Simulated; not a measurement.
# Single-point calculation, with input and output: CH$_{2}$AlNaS

- system: CH$_{2}$AlNaS
- method: RKS PBE-D4/def2-TZVPP

The geometry comes from this level: PBE0-D4/def2-TZVP.

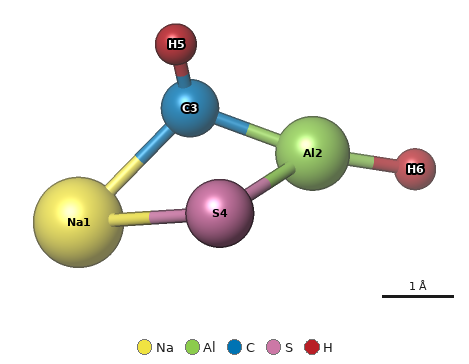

The structure (ball-and-stick view, seen at a tilt; atoms are numbered from 1 in the order of the input). Sticks mark near contacts. Bond lengths as drawn: Al–C 1.86 Å, Al–H 1.58 Å, Al–S 2.16 Å, C–H 1.09 Å, C–Na 2.29 Å and Na–S 2.65 Å.

**The input**
```yaml
crystal:
  periodic: [false, false, false]
  atoms:
    - {symbol: Na, position_ang: [-2.274223, -0.239273, -0.636387]}
    - {symbol: Al, position_ang: [1.128136, -0.640862, 0.020638]}
    - {symbol: C, position_ang: [-0.163543, 0.630678, -0.417593]}
    - {symbol: S, position_ang: [-0.552623, -0.435126, 1.363978]}
    - {symbol: H, position_ang: [0.006123, 1.668798, -0.114647]}
    - {symbol: H, position_ang: [2.384236, -1.577217, -0.168879]}
basis:
  gaussian: {orbitals: def2-TZVPP}
hamiltonian: {xc: pbe, dispersion: d4}
```

Command:
```bash
dft run in.yaml --threads 2 --pin off --events-out ev --progress --plain --max-ram 4352MiB
```

**Output**
```
Functional definition: PBE
  name "PBE"
  cite "Perdew, Burke & Ernzerhof, Phys. Rev. Lett. 77, 3865 (1996) doi:10.1103/PhysRevLett.77.3865"
  parent pbe
  parameter kappa = 0.804
  parameter beta = 0.06672455060314922
  exchange = pbe_x(kappa = kappa, mu = beta*pi^2/3)
  correlation = pbe_c(beta = beta)
1128 factors; their error is unknown
mean field evaluation 1: about -22888.3293 eV, gradient 8.1e1 eV
mean field evaluation 2: about -22781.2503 eV, gradient 1.4e2 eV
mean field evaluation 4: about -22903.0954 eV, gradient 2.8e1 eV
mean field evaluation 8: about -22905.3475 eV, gradient 4.7e-1 eV
mean field evaluation 16: about -22905.3342 eV, gradient 7.4e-4 eV
mean field -22905.33415132 eV, -841.7555042678 hartree, gradient 6.4e-5 eV, S^2 0.000000; 0 other end points of the search recorded, 0 dependent functions left out
reference -22905.33421338 eV, -841.7555065485 hartree; 24, 24 occupied and 151, 151 virtual orbitals, 1128 factors
Total energy: -22905.48767121 eV, -841.7611460200 hartree
```

**Summary**

```tsv
quantity	value
outcome	converged
total energy	−22905.4877 eV
mean-field energy	−22905.3342 eV
dispersion energy	−0.1535 eV
SCF solution under orbital rotations	stable
hardware	2 threads of Arm Neoverse V2, 23 GiB of memory available, shared host
wall time	2.8 s (CPU time 5.3 s)
peak memory	0.21 GiB
```
